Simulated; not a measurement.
# The substitutional impurity Y_Zr in ZrO2 (P2_1/c) at charge 0

How does the lattice of ZrO2 (P2_1/c) respond to Y_Zr at charge 0, and which states lie at the filling edge? The model is a cell of 96 host atoms with 1 Zr taken out and 1 Y put in.

Method: plane-wave PAW DFT, r2SCAN; relaxation and single points of a defect supercell.

**1. Set-up**

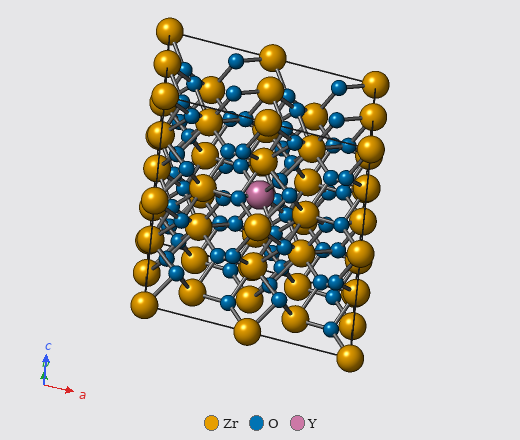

The cell as given, slightly off an axis (zirconium orange, oxygen blue, yttrium pink). Bonds to atoms that aren't drawn are left out. Some periodic images of atoms are drawn too.

The cell holds 96 atoms: 31 Zr, 64 O and 1 Y. Cell: a = 10.304 Å, b = 10.454 Å, c = 10.658 Å, α = 90.0°, β = 99.4°, γ = 90.0°. It derives from ZrO2 (space group P2_1/c). Nearest the centre at fractional (0.638, 0.521, 0.605): Y88 at 0.00 Å, O90 at 2.05 Å, O24 at 2.07 Å, O68 at 2.15 Å, O77 at 2.16 Å, O91 at 2.17 Å, O93 at 2.26 Å, O58 at 2.27 Å.

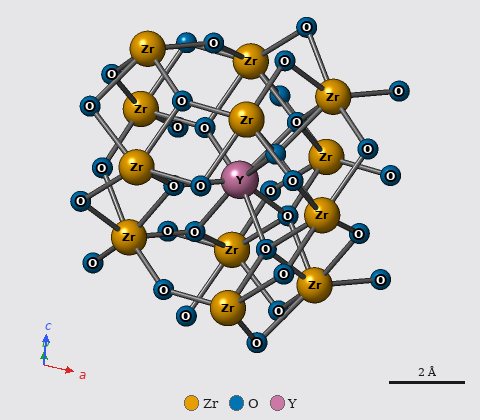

The atoms within 5 Å of the centre.

Known beforehand: the electronic dielectric constant, principal values (4.99, 5.46, 5.48), and the static one, principal values (17.55, 22.75, 24.92), computed on the host (DFPT, PBEsol, on the r2SCAN cell), and a cell off the functional's own equilibrium shifts the ionic part.

The cell's shortest repeat is 10.3 Å.

Spin is on, and the cell's moment is fixed at 1 μB.

**2. Geometry, r2SCAN**

Each atom starts 0.05 Å or so off its site in a random direction. Forces are taken at one point at (¼, ¼, ¼). The electron count is odd, so at least one spin is unpaired; this run locks the moment at 1 μB.

File q0_M1.relax/input.yaml:

```yaml
crystal:
  lattice:
    - [5.15224356, 0.0, 0.00176417]
    - [0.0, 5.22701853, 0.0]
    - [-0.87177064, 0.0, 5.25741753]
  atoms:
    - { symbol: Zr, position: [0.7238563, 0.95788826, 0.79024022] }
    - { symbol: Zr, position: [0.7238563, 0.54211174, 0.29024022] }
    - { symbol: Zr, position: [0.2761437, 0.45788826, 0.70975978] }
    - { symbol: Zr, position: [0.2761437, 0.04211174, 0.20975978] }
    - { symbol: O, position: [0.06920479, 0.16631108, 0.84402479] }
    - { symbol: O, position: [0.06920479, 0.33368892, 0.34402479] }
    - { symbol: O, position: [0.55039684, 0.25737204, 0.0220931] }
    - { symbol: O, position: [0.44960316, 0.75737204, 0.4779069] }
    - { symbol: O, position: [0.55039684, 0.24262796, 0.5220931] }
    - { symbol: O, position: [0.44960316, 0.74262796, 0.9779069] }
    - { symbol: O, position: [0.93079521, 0.66631108, 0.65597521] }
    - { symbol: O, position: [0.93079521, 0.83368892, 0.15597521] }
  supercell: [2, 2, 2]
  defects: [{ substitution: { at: 87, symbol: "Y" } }]
basis:
  ecutwfc: 500
  xc_grid: 2
hamiltonian:
  xc: r2scan
  pseudopotentials: { kind: paw, paw: { folder: soft_1 } }
kpoints:
  mp_grid: { grid: [1, 1, 1], shift: [0.25, 0.25, 0.25] }
magnetization:
  spin_polarized: true
  initial_magnetization: 1
  spin_locking: { lock_magnetization: hard }
scf:
  occupations: { method: fixed }
  max_iter: 60
output:
  forces: true
  charged_corrections:
    epsilon: [[5.41, 0.0, 0.17], [0.0, 5.46, 0.0], [0.17, 0.0, 5.06]]
    static_epsilon: [[24.57, 0.0, 1.56], [0.0, 22.75, 0.0], [1.56, 0.0, 17.9]]
relax:
  f_tol: 0.02
  max_steps: 80
  random_displacement: { amplitude: 0.05, seed: 7603 }
checkpoint:
  write: "../q0_M1.relax.run"
  compress: false
  write_wavefunctions: true
  write_every: 100000
```

Run with:

```console
> dft run input.yaml --threads 4 --pin off --max-ram 15073MiB --backend cpu --events-out ev --progress --plain --runs-dir out
```

Numbers of over 12 decimals in the logs are rounded to 6 here.

Output:

```text
[... repeated set-up lines and file paths are left out, and long positions are rounded to six places ...]
Warning: This run holds its total moment fixed (magnetization.spin_locking.lock_magnetization: hard) and mixes its density by anderson or broyden (scf.mixing.algorithm, typed or taken by auto). [...]
Engine: dft, aarch64-unknown-linux-gnu
Pseudopotentials: kind: paw
Pseudopotential: Zr, paw, valence charge 12, recommended cutoff 500 eV (meta_gga), soft_1/Zr.paw
Pseudopotential: O, paw, valence charge 6, recommended cutoff 500 eV (meta_gga), soft_1/O.paw
Pseudopotential: Y, paw, valence charge 11, recommended cutoff 500 eV (meta_gga), soft_1/Y.paw
Functional definition: r2SCAN
  parameter k0 = 0.174
  parameter k1 = 0.065
  parameter a1 = 4.9479
  exchange = r2scan_x(k0 = k0, k1 = k1, a1 = a1)
  correlation = r2scan_c
Crystal: 96 atoms, lattice volume = 1132.759 Å³
Basis set: ecut = 500 eV, 28759 PW (Γ), exchange–correlation on 160×160×160 points (8 copies of the dense FFT grid, shifted against one another)
Bands: 480, of which v1, the nominal top of the filled ones, is band 384 counted from 1 (383 counted from 0)
Symmetry: 1 space group operations
k-points: 1
Non-local potential: Zr, projectors of the file, l = 0: 3, l = 1: 2, l = 2: 2, l = 3: 1
Non-local potential: O, projectors of the file, l = 0: 2, l = 1: 2, l = 2: 1
Non-local potential: Y, projectors of the file, l = 0: 3, l = 1: 2, l = 2: 2, l = 3: 1
PAW form: soft (Blöchl's): semilocal exchange-correlation on the pseudo side does not see the compensation charge
PAW frozen core: Zr, regenerated for the run's functional (the file was generated under x = pbe(κ = 0.804, μ = 0.219515), c = pbe(β = 0.066725))
PAW frozen core: O, regenerated for the run's functional (the file was generated under x = pbe(κ = 0.804, μ = 0.219515), c = pbe(β = 0.066725))
PAW frozen core: Y, regenerated for the run's functional (the file was generated under x = pbe(κ = 0.804, μ = 0.219515), c = pbe(β = 0.066725))
PAW one-centre angular grid: Zr, 590 points (default); XC on 160 Gauss nodes
PAW one-centre angular grid: O, 302 points (default); XC on 160 Gauss nodes
PAW one-centre angular grid: Y, 590 points (default); XC on 160 Gauss nodes
Initial density: superposition of atomic densities (chi_scale 0.1, normalization cell, long waves kept (reshape's long-wave potential 0.05 eV rms))
Starting moments: Σ|m| = 1 μB on 96 of 96 sites
Initial wavefunctions: pseudopotential atomic-orbital guess
Functional: x = r2scan, c = r2scan; τ floored in thin density (d = 2e-4 eV/Å³)
SCF iter   1: F=—  HF=-170480.229687 eV  |F-HF|=—  |Δ(HF+E_count)|=         —  Δρ=3.16e-2 (↑3.14e-2 ↓3.16e-2)  dr2=4.82e1  dr2_τ=2.15e0  dr2_m=8.99e-2  M=1.000 μB ∫|m|=1.076 μB  β_m=1.20  ethr=3.10e-3  ⟨swp⟩=5.0  Hψ=2626  notcnv=0  defer=188
preconditioner: auto → Resta (q_TF=auto, 2.557 Å⁻¹)  ε∞=3.7  [insulator: Δε(μ)=0.120 eV  Ē_g=17.825 eV  n_scr=316 (ndim 8)  ℏωp=29.3 eV  f_vac=0.000  ε∞_Penn≈3.7]
spin=Collinear: Resta preconditioning applied to the charge; magnetization (m = ρ↑ − ρ↓) channel mixes plain (no charge-response kernel on spin).
SCF iter   2: F=—  HF=-170479.827557 eV  |F-HF|=—  |Δ(HF+E_count)|=   4.02e-1  Δρ=2.27e-2 (↑2.16e-2 ↓2.27e-2)  dr2=2.03e1  dr2_τ=3.00e-1  dr2_m=1.75e-1  M=1.000 μB ∫|m|=1.325 μB  β_m=1.20  ethr=3.10e-3  ⟨swp⟩=2.0  Hψ=1421  notcnv=0  defer=185  κ⁻¹=1.0e0(r=1)
SCF iter   3: F=—  HF=-170482.289748 eV  |F-HF|=—  |Δ(HF+E_count)|=    2.46e0  Δρ=1.49e-2 (↑1.45e-2 ↓1.49e-2)  dr2=7.49e0  dr2_τ=1.25e-1  dr2_m=9.37e-2  M=1.000 μB ∫|m|=1.319 μB  β_m=1.20  ethr=2.65e-3  ⟨swp⟩=2.5  Hψ=1236  notcnv=0  defer=188  κ⁻¹=3.0e-1(r=2)
SCF iter   4: F=—  HF=-170483.308855 eV  |F-HF|=—  |Δ(HF+E_count)|=    1.02e0  Δρ=1.10e-2 (↑8.13e-3 ↓1.10e-2)  dr2=3.79e0  dr2_τ=5.45e-2  dr2_m=1.48e-1  M=1.000 μB ∫|m|=1.441 μB  β_m=1.20  ethr=9.77e-4  ⟨swp⟩=3.0  Hψ=1485  notcnv=0  defer=188  κ⁻¹=8.1e-2(r=3)
SCF iter   5: F=—  HF=-170483.353258 eV  |F-HF|=—  |Δ(HF+E_count)|=   4.44e-2  Δρ=8.06e-3 (↑5.49e-3 ↓8.06e-3)  dr2=1.63e0  dr2_τ=3.11e-2  dr2_m=1.15e-1  M=1.000 μB ∫|m|=1.353 μB  β_m=1.20  ethr=4.95e-4  ⟨swp⟩=2.5  Hψ=1167  notcnv=0  defer=189  κ⁻¹=5.8e-2(r=4)
SCF iter   6: F=—  HF=-170483.390028 eV  |F-HF|=—  |Δ(HF+E_count)|=   3.68e-2  Δρ=4.66e-3 (↑1.89e-3 ↓4.66e-3)  dr2=6.45e-1  dr2_τ=8.56e-3  dr2_m=4.35e-2  M=1.000 μB ∫|m|=1.343 μB  β_m=1.20  ethr=2.12e-4  ⟨swp⟩=2.0  Hψ=1225  notcnv=0  defer=189  κ⁻¹=7.6e-3(r=5)
SCF iter   7: F=—  HF=-170483.360860 eV  |F-HF|=—  |Δ(HF+E_count)|=   2.92e-2  Δρ=2.31e-3 (↑1.27e-3 ↓2.31e-3)  dr2=1.65e-1  dr2_τ=1.80e-3  dr2_m=1.04e-2  M=1.000 μB ∫|m|=1.318 μB  β_m=1.20  ethr=8.42e-5  ⟨swp⟩=2.5  Hψ=977  notcnv=0  defer=189  κ⁻¹=1.1e-3(r=6)
SCF iter   8: F=—  HF=-170483.384471 eV  |F-HF|=—  |Δ(HF+E_count)|=   2.36e-2  Δρ=5.79e-3 (↑8.32e-4 ↓5.79e-3)  dr2=8.53e-1  dr2_τ=9.02e-3  dr2_m=8.47e-2  M=1.000 μB ∫|m|=1.372 μB  β_m=1.20  ethr=2.15e-5  ⟨swp⟩=3.0  Hψ=1080  notcnv=0  defer=189  κ⁻¹=9.5e-4(r=7)
SCF iter   9: F=—  HF=-170483.375418 eV  |F-HF|=—  |Δ(HF+E_count)|=   9.05e-3  Δρ=1.75e-3 (↑6.33e-4 ↓1.75e-3)  dr2=8.33e-2  dr2_τ=1.05e-3  dr2_m=7.32e-3  M=1.000 μB ∫|m|=1.310 μB  β_m=1.20  ethr=2.15e-5  ⟨swp⟩=3.0  Hψ=997  notcnv=0  defer=189  κ⁻¹=4.2e-4(r=8)
SCF iter  10: F=—  HF=-170483.377609 eV  |F-HF|=—  |Δ(HF+E_count)|=   2.19e-3  Δρ=9.30e-4 (↑3.11e-4 ↓9.30e-4)  dr2=2.02e-2  dr2_τ=2.38e-4  dr2_m=2.09e-3  M=1.000 μB ∫|m|=1.303 μB  β_m=1.20  ethr=1.09e-5  ⟨swp⟩=2.0  Hψ=1104  notcnv=0  defer=188  κ⁻¹=3.0e-4(r=8)
SCF iter  11: F=—  HF=-170483.378386 eV  |F-HF|=—  |Δ(HF+E_count)|=   7.77e-4  Δρ=2.13e-4 (↑1.70e-4 ↓2.13e-4)  dr2=1.08e-3  dr2_τ=2.27e-5  dr2_m=8.04e-5  M=1.000 μB ∫|m|=1.300 μB  β_m=1.20  ethr=2.63e-6  ⟨swp⟩=1.5  Hψ=779  notcnv=0  defer=187  κ⁻¹=8.7e-5(r=8)
SCF iter  12: F=—  HF=-170483.376784 eV  |F-HF|=—  |Δ(HF+E_count)|=   1.60e-3  Δρ=1.88e-4 (↑1.08e-4 ↓1.88e-4)  dr2=9.01e-4  dr2_τ=1.35e-5  dr2_m=5.69e-5  M=1.000 μB ∫|m|=1.298 μB  β_m=1.20  ethr=1.41e-7  ⟨swp⟩=2.0  Hψ=1409  notcnv=0  defer=185  κ⁻¹=1.9e-5(r=8)
SCF iter  13: F=—  HF=-170483.376917 eV  |F-HF|=—  |Δ(HF+E_count)|=   1.33e-4  Δρ=8.77e-5 (↑4.89e-5 ↓8.77e-5)  dr2=1.57e-4  dr2_τ=3.42e-6  dr2_m=1.44e-5  M=1.000 μB ∫|m|=1.298 μB  β_m=1.20  ethr=1.17e-7  ⟨swp⟩=2.0  Hψ=973  notcnv=0  defer=185  κ⁻¹=1.2e-5(r=8)
SCF iter  14: F=—  HF=-170483.376960 eV  |F-HF|=—  |Δ(HF+E_count)|=   4.27e-5  Δρ=1.30e-4 (↑2.75e-5 ↓1.30e-4)  dr2=4.47e-4  dr2_τ=4.89e-6  dr2_m=4.16e-5  M=1.000 μB ∫|m|=1.298 μB  β_m=1.20  ethr=2.04e-8  ⟨swp⟩=2.0  Hψ=1295  notcnv=0  defer=185  κ⁻¹=6.7e-6(r=8)
[...]
relax step   4: F+E_penalty+E_count = -170486.22721453 eV  Δ(F+E_penalty+E_count) = -3.078e-3 eV  max|allowed force component| = 2.631e-1 eV/Å  Δτ_max = 0.0225 Å  (9 SCF iters, dr2 threshold 4.10e-6 eV, accepted)
relax step   5: F+E_penalty+E_count = -170486.24362289 eV  Δ(F+E_penalty+E_count) = -1.641e-2 eV  max|allowed force component| = 3.284e-2 eV/Å  Δτ_max = 0.0104 Å  (7 SCF iters, dr2 threshold 4.91e-6 eV, accepted)
SCF iter   1: F=—  HF=-170486.245489 eV  |F-HF|=—  |Δ(HF+E_count)|=         —  Δρ=9.62e-5 (↑6.09e-5 ↓9.62e-5)  dr2=2.03e-4  dr2_τ=5.90e-4  dr2_m=1.36e-5  M=1.000 μB ∫|m|=1.324 μB  β_m=1.20  ethr=2.77e-7  ⟨swp⟩=4.0  Hψ=1816  notcnv=0  defer=189
SCF iter   2: F=—  HF=-170486.245848 eV  |F-HF|=—  |Δ(HF+E_count)|=   3.59e-4  Δρ=4.65e-5 (↑4.65e-5 ↓4.42e-5)  dr2=6.03e-5  dr2_τ=1.41e-6  dr2_m=3.66e-7  M=1.000 μB ∫|m|=1.324 μB  β_m=1.20  ethr=2.65e-8  ⟨swp⟩=2.0  Hψ=1778  notcnv=0  defer=183  κ⁻¹=1.0e0(r=1)
SCF iter   3: F=—  HF=-170486.244031 eV  |F-HF|=—  |Δ(HF+E_count)|=   1.82e-3  Δρ=3.19e-5 (↑2.97e-5 ↓3.19e-5)  dr2=2.36e-5  dr2_τ=5.87e-7  dr2_m=4.18e-7  M=1.000 μB ∫|m|=1.324 μB  β_m=1.20  ethr=7.86e-9  ⟨swp⟩=1.5  Hψ=791  notcnv=0  defer=182  κ⁻¹=3.5e-2(r=2)
SCF iter   4: F=—  HF=-170486.244033 eV  |F-HF|=—  |Δ(HF+E_count)|=   2.04e-6  Δρ=1.98e-5 (↑1.95e-5 ↓1.98e-5)  dr2=9.72e-6  dr2_τ=2.47e-7  dr2_m=1.01e-7  M=1.000 μB ∫|m|=1.324 μB  β_m=1.20  ethr=3.08e-9  ⟨swp⟩=2.0  Hψ=1194  notcnv=0  defer=182  κ⁻¹=9.1e-3(r=3)
SCF iter   5: F=—  HF=-170486.244035 eV  |F-HF|=—  |Δ(HF+E_count)|=   1.93e-6  Δρ=1.04e-5 (↑6.87e-6 ↓1.04e-5)  dr2=2.48e-6  dr2_τ=5.13e-8  dr2_m=1.50e-7  M=1.000 μB ∫|m|=1.324 μB  β_m=1.20  ethr=1.27e-9  ⟨swp⟩=2.0  Hψ=1291  notcnv=0  defer=182  κ⁻¹=1.0e-3(r=4)
SCF iter   6: F=—  HF=-170486.244036 eV  |F-HF|=—  |Δ(HF+E_count)|=   3.92e-7  Δρ=3.64e-6 (↑3.00e-6 ↓3.64e-6)  dr2=4.16e-7  dr2_τ=7.30e-9  dr2_m=1.30e-8  M=1.000 μB ∫|m|=1.324 μB  β_m=1.20  ethr=3.23e-10  ⟨swp⟩=2.0  Hψ=1197  notcnv=0  defer=182  κ⁻¹=2.1e-4(r=5)
SCF iter   7: F=—  HF=-170486.244036 eV  |F-HF|=—  |Δ(HF+E_count)|=   9.69e-8  Δρ=1.80e-6 (↑1.68e-6 ↓1.80e-6)  dr2=1.03e-7  dr2_τ=1.82e-9  dr2_m=1.10e-9  M=1.000 μB ∫|m|=1.324 μB  β_m=1.20  ethr=5.43e-11  ⟨swp⟩=2.0  Hψ=1195  notcnv=0  defer=182  κ⁻¹=7.3e-5(r=6)
SCF iter   8: F=-170486.244036 eV  HF=-170486.244036 eV  |F-HF|=3.20e-9  |Δ(HF+E_count)|=   2.93e-8  Δρ=8.99e-7 (↑7.76e-7 ↓8.99e-7)  dr2=1.95e-8  dr2_τ=4.28e-10  dr2_m=5.84e-10  M=1.000 μB ∫|m|=1.324 μB  ethr=1.30e-11  ⟨swp⟩=3.0  Hψ=2252  notcnv=0
SCF 6 converged in 8 iterations: F = -170486.244036 eV  dr2 = 1.95e-8
relax step   6: F+E_penalty+E_count = -170486.24403587 eV  Δ(F+E_penalty+E_count) = -4.130e-4 eV  max|allowed force component| = 1.421e-2 eV/Å  Δτ_max = 0.0017 Å  (8 SCF iters, accepted)
NSCF: frozen V_eff on 1 k-points
the band table was solved once a step of the walk had ended and its energy, with any forces and stress, was formed, with the checks that follow a solve (4018 applications of the Hamiltonian). They found nothing against the state; [...]
iter 1 solved again at ethr=2.56e-12 eV; its pass at ethr=3.10e-3 eV (dr2=1.97e-8 eV) is discarded
SCF iter   1: F=—  HF=-170486.244036 eV  |F-HF|=—  |Δ(HF+E_count)|=         —  Δρ=8.99e-7 (↑7.76e-7 ↓8.99e-7)  dr2=1.96e-8  dr2_τ=4.28e-10  dr2_m=5.84e-10  M=1.000 μB ∫|m|=1.324 μB  β_m=1.20  ethr=2.56e-12  ⟨swp⟩=2.0  Hψ=3297  notcnv=0
SCF iter   2: F=-170486.244036 eV  HF=-170486.244036 eV  |F-HF|=4.86e-9  |Δ(HF+E_count)|=   3.29e-9  Δρ=5.66e-7 (↑5.62e-7 ↓5.66e-7)  dr2=8.64e-9  dr2_τ=1.87e-10  dr2_m=5.79e-11  M=1.000 μB ∫|m|=1.324 μB  ethr=2.56e-12  ⟨swp⟩=2.0  Hψ=1735  notcnv=0
SCF 7 converged in 2 iterations: F = -170486.244036 eV  dr2 = 8.64e-9
NSCF: frozen V_eff on 1 k-points
the band table was solved once a step of the walk had ended and its energy, with any forces and stress, was formed, with the checks that follow a solve (2677 applications of the Hamiltonian). They found nothing against the state; [...]
SCF converged after 2 iterations
Stability not checked: this state was not tested for a lower state beside it, because the mixer in use, unlike msr1, does not test its closes by its own steps (another_mixer; see scf.mixing.algorithm and scf.lower_state_search)
Magnetization: 1.0000 μB (384.0000 up, 383.0000 down)
Absolute magnetization: 1.3243 μB (∫|ρ↑−ρ↓|, with the PAW one-centre terms)
Spin contamination: 0.0036 ħ² per cell (⟨S²⟩ above its minimum at these occupations)
Per-site moments (μB) at R_I (Å): [(-0.00417689, 0.849440), (-0.00294195, 0.850524), (-0.000132131, 0.846215), [... 93 left out ...]
Free energy (F): -170486.244036 eV
Harris-Foulkes:  -170486.244036 eV  (|F-HF|=4.86e-9)
Internal energy: -170486.244036 eV  (E = F + TS)
E sigma→0 (E₀):  -170486.244036 eV
Fermi energy:    9.893008 (↑ 9.891910, ↓ 9.893008) eV
--- Per-component energies (eV) ---
  E_band       = -3614.798506
  E_kinetic    = 21049.108901
  E_local      = -39835.052384  (includes V_loc(G=0)·N_el)
  E_nonlocal   = 5551.933978
  E_hartree    = 13905.463251
  E_xc         = -9414.432905
  E_vxc        = -13146.677713  (∫ρ·V_xc dr)
  E_paw        = -105770.131315  (= ΣΔE_a)
  E_vpaw       = -5847.335342  (= ΣTr[D̂ρ^β])
  E_aug_tail   = 0.016993  (compensation charges beyond the density's cutoff)
  E_vtau       = 802.280337  (kinetic-family band-sum trace: ∫τ·v_τ [+ j·A + Jᵃ·Aᵃ] dr)
  E_ewald      = -55965.845375
  E_core_change = -7.305181  (= ΣΔE_core)
  E_smearing   = -0.000000  (= −TS)
  E_closure    = 0.000000  (closes the sum)
  Σ components = -170486.244036   (vs F -170486.244036, Δ=0.00e0)
--- Forces (eV/Å), atoms counted from 1 ---
  atom   1  Zr    -0.01417063    -0.00975741    -0.00101264
  atom   2  Zr     0.00441082     0.00420605     0.00444608
  [... 21 atoms left out ...]
  atom  24  O      0.00048706    -0.00944498    -0.00187995
  [... 33 atoms left out ...]
  atom  58  O     -0.00244461    -0.00064081    -0.00015130
  [... 9 atoms left out ...]
  atom  68  O      0.00200953     0.00127316    -0.00073625
  [... 8 atoms left out ...]
  atom  77  O      0.00198138     0.01128563    -0.00331856
  [... 9 atoms left out ...]
  atom  87  Zr    -0.00242008    -0.00021119    -0.00287510
  atom  88  Y      0.00245367    -0.00153921    -0.00038580
  [... 1 atom left out ...]
  atom  90  O      0.00052345    -0.00187329     0.00150389
  atom  91  O     -0.00341089    -0.00112119     0.00074739
  [... 1 atom left out ...]
  atom  93  O     -0.00101918    -0.00006946     0.00028943
  [... 3 atoms left out ...]
  max |Σ_I F_I| component: 1.56e-3 eV/Å
--- Band table (eV) ---
  k-point 0 ↑: bands = ["-39.0300", "-39.0224", "-39.0197", "-39.0071", [... 472 left out ...] "17.5385", "17.5667", "17.6091", "17.6403"]
  k-point 0 ↓: bands = ["-39.0343", "-39.0271", "-39.0242", "-39.0115", [... 472 left out ...] "17.5410", "17.5705", "17.6140", "17.6432"]
--- Relaxed structure (6 steps of the walk, 6 accepted, 0 SCFs on fresh bases) ---
  F+E_penalty+E_count = -170486.24403587 eV   max|allowed force component| = 1.421e-2 eV/Å
  atoms:
    - { symbol: Zr, position: [0.358351, 0.478848, 0.394434] }
    - { symbol: Zr, position: [0.360914, 0.270988, 0.145324] }
    [... 21 atoms left out ...]
    - { symbol: O, position: [0.454003, 0.412372, 0.573116] }
    [... 33 atoms left out ...]
    - { symbol: O, position: [0.730155, 0.365410, 0.485714] }
    [... 9 atoms left out ...]
    - { symbol: O, position: [0.731366, 0.370948, 0.745358] }
    [... 8 atoms left out ...]
    - { symbol: O, position: [0.527618, 0.586675, 0.412413] }
    [... 9 atoms left out ...]
    - { symbol: Zr, position: [0.638382, 0.730288, 0.853986] }
    - { symbol: Y, position: [0.638993, 0.517062, 0.604617] }
    [... 1 atom left out ...]
    - { symbol: O, position: [0.531473, 0.675471, 0.674752] }
    - { symbol: O, position: [0.780049, 0.633246, 0.503816] }
    [... 1 atom left out ...]
    - { symbol: O, position: [0.779904, 0.624727, 0.765183] }
    [... 3 atoms left out ...]
```

It took 11 min on 4 threads of Arm Neoverse V2, shared host; peak memory 7.7 GiB; 45 min of CPU time.

[end of part 1 of 2]

[Logs are printed without paths, hosts, clocks, repeated set-up lines and the standing remarks that a program may print on its own settings, such as how far it seeks lower states.]

[Hosts, paths, dates, database ids (printed as entryN), source tags and the programs' standing remarks are cut or masked in the printed files.]

[A defect's name tells the site on which it was built; relaxed atoms can leave that site.]

[For some hosts the program warned that the k-mesh of the response run may be too coarse for force constants and the static dielectric constant; such warnings are not shown here.]
